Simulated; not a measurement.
# GaN (P6_3mc): the host for defect calculations, part 2 of 3

Aim: the runs on the perfect crystal GaN (P6_3mc) that a defect calculation needs first.

Plane-wave PAW DFT, PBEsol; relaxation of the host's cell and atoms; PAW set soft_1 (the session's first sound run).

So far. Step 3 (Dielectric tensors of the host): The principal values of the electronic dielectric tensor are 5.83, 5.83 and 6.02. The principal values of the static dielectric tensor are 10.10, 10.10 and 11.18.

**4. Defect free supercell relaxed in its symmetry**

This step: plane-wave PAW DFT, PBEsol; relaxation of the defect-free supercell in its symmetry; PAW set soft_1.

System of this step: GaN (P6_3mc). The cell holds 72 atoms: 36 Ga and 36 N. Cell: a = 9.549 Å, b = 9.549 Å, c = 10.371 Å, α = 90.0°, β = 90.0°, γ = 120.0°.

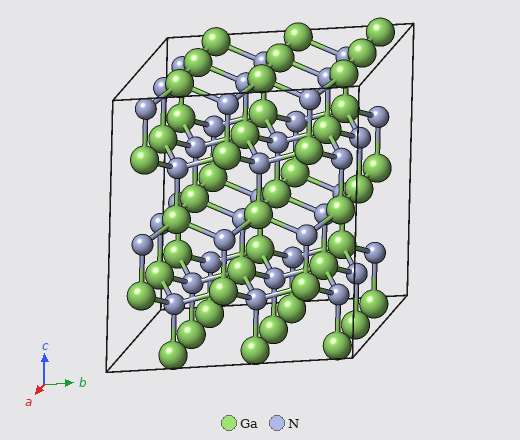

The cell of this step (gallium green, nitrogen light blue). Some periodic images of atoms are drawn too.

Contents of pristine.symmetric/input.yaml:

```yaml
crystal:
  lattice:
    - [9.5485857167, 0.0, 0.0]
    - [-4.7742928584, 8.2693178009, 0.0]
    - [0.0, 0.0, 10.3709242658]
  atoms:
    - { symbol: Ga, position: [0.2222222222, 0.1111111111, 0.2495896211] }
    - { symbol: Ga, position: [0.1111111111, 0.2222222222, 0.4995896211] }
    - { symbol: "N", position: [0.2222222222, 0.1111111111, 0.4379103789] }
    - { symbol: "N", position: [0.1111111111, 0.2222222222, 0.1879103789] }
    - { symbol: Ga, position: [0.2222222222, 0.1111111111, 0.7495896211] }
    - { symbol: Ga, position: [0.1111111111, 0.2222222222, 0.9995896211] }
    - { symbol: "N", position: [0.2222222222, 0.1111111111, 0.9379103789] }
    - { symbol: "N", position: [0.1111111111, 0.2222222222, 0.6879103789] }
    - { symbol: Ga, position: [0.2222222222, 0.4444444444, 0.2495896211] }
    - { symbol: Ga, position: [0.1111111111, 0.5555555556, 0.4995896211] }
    - { symbol: "N", position: [0.2222222222, 0.4444444444, 0.4379103789] }
    - { symbol: "N", position: [0.1111111111, 0.5555555556, 0.1879103789] }
    - { symbol: Ga, position: [0.2222222222, 0.4444444444, 0.7495896211] }
    - { symbol: Ga, position: [0.1111111111, 0.5555555556, 0.9995896211] }
    - { symbol: "N", position: [0.2222222222, 0.4444444444, 0.9379103789] }
    - { symbol: "N", position: [0.1111111111, 0.5555555556, 0.6879103789] }
    - { symbol: Ga, position: [0.2222222222, 0.7777777778, 0.2495896211] }
    - { symbol: Ga, position: [0.1111111111, 0.8888888889, 0.4995896211] }
    - { symbol: "N", position: [0.2222222222, 0.7777777778, 0.4379103789] }
    - { symbol: "N", position: [0.1111111111, 0.8888888889, 0.1879103789] }
    - { symbol: Ga, position: [0.2222222222, 0.7777777778, 0.7495896211] }
    - { symbol: Ga, position: [0.1111111111, 0.8888888889, 0.9995896211] }
    - { symbol: "N", position: [0.2222222222, 0.7777777778, 0.9379103789] }
    - { symbol: "N", position: [0.1111111111, 0.8888888889, 0.6879103789] }
    - { symbol: Ga, position: [0.5555555556, 0.1111111111, 0.2495896211] }
    - { symbol: Ga, position: [0.4444444444, 0.2222222222, 0.4995896211] }
    - { symbol: "N", position: [0.5555555556, 0.1111111111, 0.4379103789] }
    - { symbol: "N", position: [0.4444444444, 0.2222222222, 0.1879103789] }
    - { symbol: Ga, position: [0.5555555556, 0.1111111111, 0.7495896211] }
    - { symbol: Ga, position: [0.4444444444, 0.2222222222, 0.9995896211] }
    - { symbol: "N", position: [0.5555555556, 0.1111111111, 0.9379103789] }
    - { symbol: "N", position: [0.4444444444, 0.2222222222, 0.6879103789] }
    - { symbol: Ga, position: [0.5555555556, 0.4444444444, 0.2495896211] }
    - { symbol: Ga, position: [0.4444444444, 0.5555555556, 0.4995896211] }
    - { symbol: "N", position: [0.5555555556, 0.4444444444, 0.4379103789] }
    - { symbol: "N", position: [0.4444444444, 0.5555555556, 0.1879103789] }
    - { symbol: Ga, position: [0.5555555556, 0.4444444444, 0.7495896211] }
    - { symbol: Ga, position: [0.4444444444, 0.5555555556, 0.9995896211] }
    - { symbol: "N", position: [0.5555555556, 0.4444444444, 0.9379103789] }
    - { symbol: "N", position: [0.4444444444, 0.5555555556, 0.6879103789] }
    - { symbol: Ga, position: [0.5555555556, 0.7777777778, 0.2495896211] }
    - { symbol: Ga, position: [0.4444444444, 0.8888888889, 0.4995896211] }
    - { symbol: "N", position: [0.5555555556, 0.7777777778, 0.4379103789] }
    - { symbol: "N", position: [0.4444444444, 0.8888888889, 0.1879103789] }
    - { symbol: Ga, position: [0.5555555556, 0.7777777778, 0.7495896211] }
    - { symbol: Ga, position: [0.4444444444, 0.8888888889, 0.9995896211] }
    - { symbol: "N", position: [0.5555555556, 0.7777777778, 0.9379103789] }
    - { symbol: "N", position: [0.4444444444, 0.8888888889, 0.6879103789] }
    - { symbol: Ga, position: [0.8888888889, 0.1111111111, 0.2495896211] }
    - { symbol: Ga, position: [0.7777777778, 0.2222222222, 0.4995896211] }
    - { symbol: "N", position: [0.8888888889, 0.1111111111, 0.4379103789] }
    - { symbol: "N", position: [0.7777777778, 0.2222222222, 0.1879103789] }
    - { symbol: Ga, position: [0.8888888889, 0.1111111111, 0.7495896211] }
    - { symbol: Ga, position: [0.7777777778, 0.2222222222, 0.9995896211] }
    - { symbol: "N", position: [0.8888888889, 0.1111111111, 0.9379103789] }
    - { symbol: "N", position: [0.7777777778, 0.2222222222, 0.6879103789] }
    - { symbol: Ga, position: [0.8888888889, 0.4444444444, 0.2495896211] }
    - { symbol: Ga, position: [0.7777777778, 0.5555555556, 0.4995896211] }
    - { symbol: "N", position: [0.8888888889, 0.4444444444, 0.4379103789] }
    - { symbol: "N", position: [0.7777777778, 0.5555555556, 0.1879103789] }
    - { symbol: Ga, position: [0.8888888889, 0.4444444444, 0.7495896211] }
    - { symbol: Ga, position: [0.7777777778, 0.5555555556, 0.9995896211] }
    - { symbol: "N", position: [0.8888888889, 0.4444444444, 0.9379103789] }
    - { symbol: "N", position: [0.7777777778, 0.5555555556, 0.6879103789] }
    - { symbol: Ga, position: [0.8888888889, 0.7777777778, 0.2495896211] }
    - { symbol: Ga, position: [0.7777777778, 0.8888888889, 0.4995896211] }
    - { symbol: "N", position: [0.8888888889, 0.7777777778, 0.4379103789] }
    - { symbol: "N", position: [0.7777777778, 0.8888888889, 0.1879103789] }
    - { symbol: Ga, position: [0.8888888889, 0.7777777778, 0.7495896211] }
    - { symbol: Ga, position: [0.7777777778, 0.8888888889, 0.9995896211] }
    - { symbol: "N", position: [0.8888888889, 0.7777777778, 0.9379103789] }
    - { symbol: "N", position: [0.7777777778, 0.8888888889, 0.6879103789] }
basis:
  ecutwfc: 420
  xc_grid: 2
hamiltonian:
  xc: pbesol
  pseudopotentials: { kind: paw, paw: { folder: soft_1 }, xc_functional: pbe }
kpoints:
  mp_grid: { grid: [1, 1, 1] }
scf:
  occupations: { method: fermi_dirac, width: 0.01 }
  max_iter: 100
  lower_state_search: "off"
output:
  forces: true
relax:
  f_tol: 0.015
  max_steps: 60
  escape_saddle: false
checkpoint:
  write: "../pristine.symmetric.run"
  compress: false
  write_wavefunctions: false
  write_every: 100000
```

Launch:

```bash
> dft run input.yaml --threads 32 --pin off --max-ram 84787MiB --backend cuda --events-out ev --progress --plain --runs-dir out --max-vram 78GiB
```

Numbers of over 12 decimals in the logs are rounded to 6 here.

Log:

```text
[...]
device memory: the entry about to start is reckoned to put 3.3 GiB on a device that reports 174.3 GiB free (of which the cap on the GPU budget leaves the run 78.0 GiB)
GPU FFT provider: cuFFT
GPU libraries: cuBLAS 13.8.1, cuFFT 12.4.0, cuSOLVER 12.3.2
GPU matrix products: emulated (plane waves: as basis.precision tells), large ones in fixed point in workspaces of 1.00 GiB
Crystal: 72 atoms, lattice volume = 818.891 Å³
Basis set: ecut = 420 eV, 15995 PW (Γ), exchange–correlation on 128×128×144 points (8 copies of the dense FFT grid, shifted against one another)
Bands: 396, of which v1, the nominal top of the filled ones, is band 324 counted from 1 (323 counted from 0)
Symmetry: 216 space group operations
[...]
k-points: 1
[...]
GPU buffer pool allocated for 294912 grid points (all kernels)
GPU transforms: local potential and band sums: pruned to the plane-wave sphere, on 64×64×72
[...]
SCF iter   1: F=—  HF=-148439.882435 eV  |Δ(HF+E_count)|=         —  Δρ=1.07e-1  dr2=8.15e1  Hψ=1221
[...]
SCF iter   9: F=-148417.012370 eV  HF=-148417.012370 eV  |Δ(HF+E_count)|=   2.76e-6  Δρ=2.22e-6  dr2=3.93e-8  Hψ=1048
SCF 1 converged in 9 iterations: F = -148417.012370 eV  dr2 = 3.93e-8
[...]
relax step   1: F+E_penalty+E_count = -148417.01236979 eV  Δ(F+E_penalty+E_count) = +0.000e0 eV  max|allowed force component| = 1.398e-2 eV/Å  Δτ_max = 0.0000 Å  (9 SCF iters, dr2 threshold 5.63e-6 eV, accepted)
[...]
SCF iter   3: F=-148417.012370 eV  HF=-148417.012370 eV  |Δ(HF+E_count)|=   1.01e-8  Δρ=6.13e-7  dr2=2.63e-9  Hψ=1226
SCF 2 converged in 3 iterations: F = -148417.012370 eV  dr2 = 2.63e-9
relax step   2: F+E_penalty+E_count = -148417.01237002 eV  Δ(F+E_penalty+E_count) = -2.337e-7 eV  max|allowed force component| = 1.398e-2 eV/Å  Δτ_max = 0.0000 Å  (3 SCF iters, accepted)
SCF converged after 3 iterations
Free energy (F): -148417.012370 eV
[...]
Internal energy: -148417.012370 eV  (E = F + TS)
E sigma→0 (E₀):  -148417.012370 eV
Fermi energy:    10.619371 eV
[...]
--- Forces (eV/Å), atoms counted from 1 ---
  atom   1  Ga     0.00000000     0.00000000     0.01397972
  atom   2  Ga    -0.00000000     0.00000000     0.01397972
  atom   3  N     -0.00000000    -0.00000000    -0.01397598
  atom   4  N      0.00000000     0.00000000    -0.01397598
  atom   5  Ga     0.00000000    -0.00000000     0.01397972
  atom   6  Ga    -0.00000000     0.00000000     0.01397972
  [... 66 more lines of this table ...]
  max |Σ_I F_I| component: 1.35e-4 eV/Å
--- Relaxed structure (2 steps of the walk, 2 accepted, 0 SCFs on fresh bases) ---
  F+E_penalty+E_count = -148417.01237002 eV   max|allowed force component| = 1.398e-2 eV/Å
  atoms:
    - { symbol: Ga, position: [0.222222, 0.111111, 0.249590] }
    - { symbol: Ga, position: [0.111111, 0.222222, 0.499590] }
    - { symbol: N, position: [0.222222, 0.111111, 0.437910] }
    - { symbol: N, position: [0.111111, 0.222222, 0.187910] }
    - { symbol: Ga, position: [0.222222, 0.111111, 0.749590] }
    - { symbol: Ga, position: [0.111111, 0.222222, 0.999590] }
  [... 66 more lines of this table ...]
```

Elapsed: 1.8 s, on 1 × NVIDIA GB200 with 32 threads of Arm Neoverse V2, shared host; peak memory 1.1 GiB.

No atom moved by 0.005 Å in the relaxation.

**5. Defect free supercell relaxed from displaced atoms**

This step: plane-wave PAW DFT, PBEsol; relaxation of the defect-free supercell from random displacements, a test of the host's stability; PAW set soft_1.

pristine.rattled/input.yaml, as its differences from pristine.symmetric/input.yaml of step 4:

```diff
@@ -94,6 +94,6 @@
   f_tol: 0.015
-  max_steps: 60
-  escape_saddle: false
+  max_steps: 120
+  random_displacement: { amplitude: 0.06, seed: 4191 }
 checkpoint:
-  write: "../pristine.symmetric.run"
+  write: "../pristine.rattled.run"
   compress: false
```

Log:

```text
[...]
Crystal: 72 atoms, lattice volume = 818.891 Å³
Basis set: ecut = 420 eV, 15995 PW (Γ), exchange–correlation on 128×128×144 points (8 copies of the dense FFT grid, shifted against one another)
Bands: 396, of which v1, the nominal top of the filled ones, is band 324 counted from 1 (323 counted from 0)
Symmetry: 1 space group operations
k-points: 1
[...]
SCF iter   1: F=—  HF=-148437.682870 eV  |Δ(HF+E_count)|=         —  Δρ=1.08e-1  dr2=8.25e1  Hψ=1221
[...]
SCF iter   2: F=—  HF=-148416.984350 eV  |Δ(HF+E_count)|=    2.07e1  Δρ=4.72e-2  dr2=9.96e0  Hψ=783
[...]
SCF iter   9: F=-148414.601083 eV  HF=-148414.601084 eV  |Δ(HF+E_count)|=   1.78e-5  Δρ=1.67e-5  dr2=2.15e-6  Hψ=1350
SCF 1 converged in 9 iterations: F = -148414.601083 eV  dr2 = 2.15e-6
[...]
relax step   1: F+E_penalty+E_count = -148414.60108262 eV  Δ(F+E_penalty+E_count) = +0.000e0 eV  max|allowed force component| = 1.801e0 eV/Å  Δτ_max = 0.0000 Å  (9 SCF iters, dr2 threshold 5.63e-6 eV, accepted)
[...]
relax step   2: F+E_penalty+E_count = -148416.39055441 eV  Δ(F+E_penalty+E_count) = -1.789e0 eV  max|allowed force component| = 9.309e-1 eV/Å  Δτ_max = 0.0606 Å  (6 SCF iters, dr2 threshold 1.00e-4 eV, accepted)
relax step   3: F+E_penalty+E_count = -148417.01257975 eV  Δ(F+E_penalty+E_count) = -6.220e-1 eV  max|allowed force component| = 1.534e-2 eV/Å  Δτ_max = 0.0532 Å  (6 SCF iters, dr2 threshold 5.42e-5 eV, accepted)
relax step   4: F+E_penalty+E_count = -148417.01258375 eV  Δ(F+E_penalty+E_count) = -3.997e-6 eV  max|allowed force component| = 1.565e-2 eV/Å  Δτ_max = 0.0000 Å  (4 SCF iters, accepted)
[...]
SCF iter   1: F=—  HF=-148417.010165 eV  |Δ(HF+E_count)|=         —  Δρ=1.48e-4  dr2=6.15e-5  Hψ=790
[...]
SCF iter   5: F=-148417.012673 eV  HF=-148417.012673 eV  |Δ(HF+E_count)|=   7.83e-9  Δρ=1.43e-6  dr2=1.91e-8  Hψ=1186
SCF 5 converged in 5 iterations: F = -148417.012673 eV  dr2 = 1.91e-8
[...]
relax step   5: F+E_penalty+E_count = -148417.01267332 eV  Δ(F+E_penalty+E_count) = -8.957e-5 eV  max|allowed force component| = 2.254e-4 eV/Å  Δτ_max = 0.0013 Å  (5 SCF iters, accepted)
SCF converged after 5 iterations
Free energy (F): -148417.012673 eV
[...]
Internal energy: -148417.012673 eV  (E = F + TS)
E sigma→0 (E₀):  -148417.012673 eV
Fermi energy:    10.619875 eV
[...]
--- Forces (eV/Å), atoms counted from 1 ---
  atom   1  Ga    -0.00002586    -0.00014109     0.00000598
  atom   2  Ga    -0.00006236     0.00022406     0.00001831
  atom   3  N     -0.00005171     0.00000539     0.00006639
  atom   4  N      0.00006497     0.00002381    -0.00002934
  atom   5  Ga     0.00002273    -0.00005192    -0.00012826
  atom   6  Ga    -0.00011384     0.00008938    -0.00013878
  [... 66 more lines of this table ...]
  max |Σ_I F_I| component: 9.85e-5 eV/Å
--- Relaxed structure (5 steps of the walk, 5 accepted, 0 SCFs on fresh bases) ---
  F+E_penalty+E_count = -148417.01267332 eV   max|allowed force component| = 2.254e-4 eV/Å
  atoms:
    - { symbol: Ga, position: [0.222018, 0.111238, 0.249742] }
    - { symbol: Ga, position: [0.110907, 0.222346, 0.499742] }
    - { symbol: N, position: [0.222018, 0.111236, 0.437946] }
    - { symbol: N, position: [0.110907, 0.222348, 0.187947] }
    - { symbol: Ga, position: [0.222017, 0.111237, 0.749743] }
    - { symbol: Ga, position: [0.110907, 0.222349, 0.999743] }
  [... 66 more lines of this table ...]
```

Run time: 3 s. Hardware: 1 × NVIDIA GB200 with 32 threads; peak memory 1.2 GiB.

Step by step:

| step | energy less that of the first step (eV) | largest force component (eV/Å) |
| --- | --- | --- |
| 1 | 0.0000 | 1.8009 |
| 2 | -1.7895 | 0.9309 |
| 3 | -2.4115 | 0.0153 |
| 4 | -2.4115 | 0.0156 |
| 5 | -2.4116 | 0.0002 |

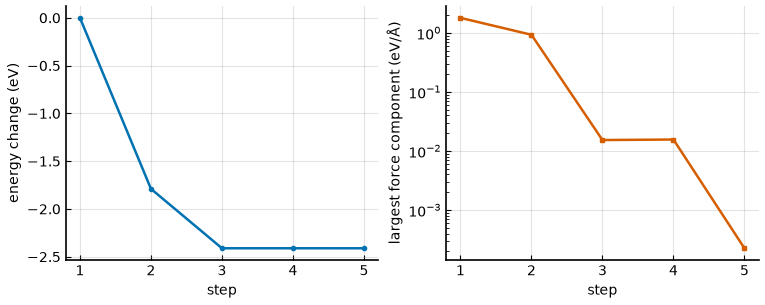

Energy and largest force along the relaxation.

The relaxation ends 33 meV an atom lower than the displaced start, with a largest force component of 2.2e-4 eV/Å.

**6. Host on a dense mesh**

This step: plane-wave PAW DFT, PBEsol; single point of the defect-free host, a test of the k-point sampling; PAW set soft_1.

System of this step: GaN (P6_3mc). Symmetry: P6_3mc, No. 186, hexagonal system. Conventional cell: a = 3.183 Å, b = 3.183 Å, c = 5.185 Å, α = 90.00°, β = 90.00°, γ = 120.00°. Ga has 4 N at 1.95 Å nearest. N has 4 Ga at 1.95 Å nearest. Farther neighbours and most contacts between anions are not listed.

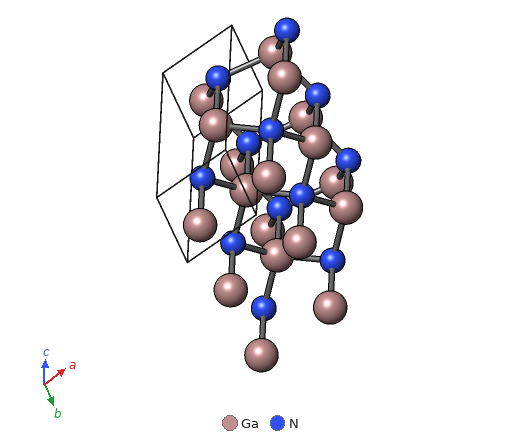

The cell of this step (gallium pink, nitrogen blue). 2×3×1 cells are drawn. Some periodic images of atoms are drawn too.

Contents of dense/input.yaml:

```yaml
crystal:
  lattice:
    - [3.1828619056, 0.0, 0.0]
    - [-1.5914309528, 2.756439267, 0.0]
    - [0.0, 0.0, 5.1854621329]
  atoms:
    - { symbol: Ga, position: [0.6666666667, 0.3333333333, 0.4991792422] }
    - { symbol: Ga, position: [0.3333333333, 0.6666666667, 0.9991792422] }
    - { symbol: "N", position: [0.6666666667, 0.3333333333, 0.8758207578] }
    - { symbol: "N", position: [0.3333333333, 0.6666666667, 0.3758207578] }
basis:
  ecutwfc: 420
  xc_grid: 2
hamiltonian:
  xc: pbesol
  pseudopotentials: { kind: paw, paw: { folder: soft_1 }, xc_functional: pbe }
kpoints:
  mp_grid: { grid: [10, 10, 6] }
scf:
  occupations: { method: fermi_dirac, width: 0.01 }
  max_iter: 100
  lower_state_search: "off"
checkpoint:
  write: "../dense.run"
  compress: false
  write_wavefunctions: false
  write_every: 100000
```

Log:

```text
[...]
GPU FFT provider: cuFFT
GPU libraries: cuBLAS 13.8.1, cuFFT 12.4.0, cuSOLVER 12.3.2
[...]
Crystal: 4 atoms, lattice volume = 45.494 Å³
Basis set: ecut = 420 eV, 893 PW (Γ), exchange–correlation on 48×48×72 points (8 copies of the dense FFT grid, shifted against one another)
Bands: 22, of which v1, the nominal top of the filled ones, is band 18 counted from 1 (17 counted from 0)
Symmetry: 12 space group operations
[...]
k-points: 56 of 600 (time reversal used)
[...]
GPU buffer pool allocated for 20736 grid points (all kernels)
[...]
SCF iter   1: F=—  HF=-8246.859912 eV  |Δ(HF+E_count)|=         —  Δρ=1.04e-1  dr2=4.20e0  Hψ=4966
[...]
SCF iter   9: F=-8245.700525 eV  HF=-8245.700525 eV  |Δ(HF+E_count)|=   1.40e-7  Δρ=2.11e-6  dr2=1.86e-9  Hψ=2812
SCF 1 converged in 9 iterations: F = -8245.700525 eV  dr2 = 1.86e-9
[...]
SCF converged after 9 iterations
Free energy (F): -8245.700525 eV
[...]
Internal energy: -8245.700525 eV  (E = F + TS)
E sigma→0 (E₀):  -8245.700525 eV
Fermi energy:    10.550312 eV
[...]
```

Elapsed: 1.1 s, on 1 × NVIDIA GB200 with 32 threads; peak memory 1 GiB; 2.8 s of CPU time.

**7. Defect free supercell at the zone centre**

System of this step: GaN (P6_3mc). The cell holds 72 atoms: 36 Ga and 36 N. Its edges and angles: a = 9.549 Å, b = 9.549 Å, c = 10.371 Å, α = 90.0°, β = 90.0°, γ = 120.0°.

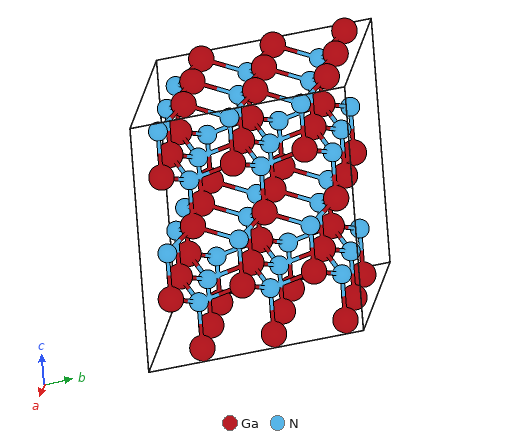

The cell of this step (gallium red, nitrogen blue). Some periodic images of atoms are drawn too.

pristine.sampling_gamma/input.yaml, as its differences from pristine.rattled/input.yaml of step 5:

```diff
@@ -90,10 +90,4 @@
   lower_state_search: "off"
-output:
-  forces: true
-relax:
-  f_tol: 0.015
-  max_steps: 120
-  random_displacement: { amplitude: 0.06, seed: 4191 }
 checkpoint:
-  write: "../pristine.rattled.run"
+  write: "../pristine.sampling_gamma.run"
   compress: false
```

Log:

```text
[...]
GPU FFT provider: cuFFT
GPU libraries: cuBLAS 13.8.1, cuFFT 12.4.0, cuSOLVER 12.3.2
[...]
Crystal: 72 atoms, lattice volume = 818.891 Å³
Basis set: ecut = 420 eV, 15995 PW (Γ), exchange–correlation on 128×128×144 points (8 copies of the dense FFT grid, shifted against one another)
Bands: 396, of which v1, the nominal top of the filled ones, is band 324 counted from 1 (323 counted from 0)
Symmetry: 216 space group operations
[...]
k-points: 1
[...]
GPU buffer pool allocated for 294912 grid points (all kernels)
[...]
SCF iter   1: F=—  HF=-148439.882435 eV  |Δ(HF+E_count)|=         —  Δρ=1.07e-1  dr2=8.15e1  Hψ=1221
[...]
SCF iter   5: F=—  HF=-148416.998609 eV  |Δ(HF+E_count)|=   2.32e-2  Δρ=2.66e-3  dr2=3.38e-2  Hψ=655
automatic band count: iteration 5 solves 375 bands in place of 396: the levels show a gap, and the empty bands left out lie too high to hold charge; the band table lists the bands solved (type scf.n_extra_bands for more)
SCF iter   6: F=—  HF=-148417.011987 eV  |Δ(HF+E_count)|=   1.34e-2  Δρ=8.45e-4  dr2=4.02e-3  Hψ=656
[...]
SCF iter  10: F=-148417.012370 eV  HF=-148417.012370 eV  |Δ(HF+E_count)|=   1.66e-8  Δρ=4.57e-7  dr2=1.32e-9  Hψ=1024
SCF 1 converged in 10 iterations: F = -148417.012370 eV  dr2 = 1.32e-9
[...]
SCF converged after 10 iterations
Free energy (F): -148417.012370 eV
[...]
Internal energy: -148417.012370 eV  (E = F + TS)
E sigma→0 (E₀):  -148417.012370 eV
Fermi energy:    10.619377 eV
[...]
```

It took 1.4 s on 1 × NVIDIA GB200 with 32 threads; peak memory 1.1 GiB.

(Continued in part 3 of 3.)

[Logs are printed without paths, hosts, clocks, repeated set-up lines and the standing remarks that a program may print on its own settings, such as how far it seeks lower states.]

[Hosts, paths, dates, database ids (printed as entryN), source tags and the programs' standing remarks are cut or masked in the printed files.]

[Runs of the host that timed out are not shown.]

[For some hosts the program warned that the k-mesh of the response run may be too coarse for force constants and the static dielectric constant; such warnings are not always shown.]

[The program warned that the k-mesh of a response run behind this text may be too coarse: force constants, and the static dielectric constant and all else formed from them, are not shown converged.]
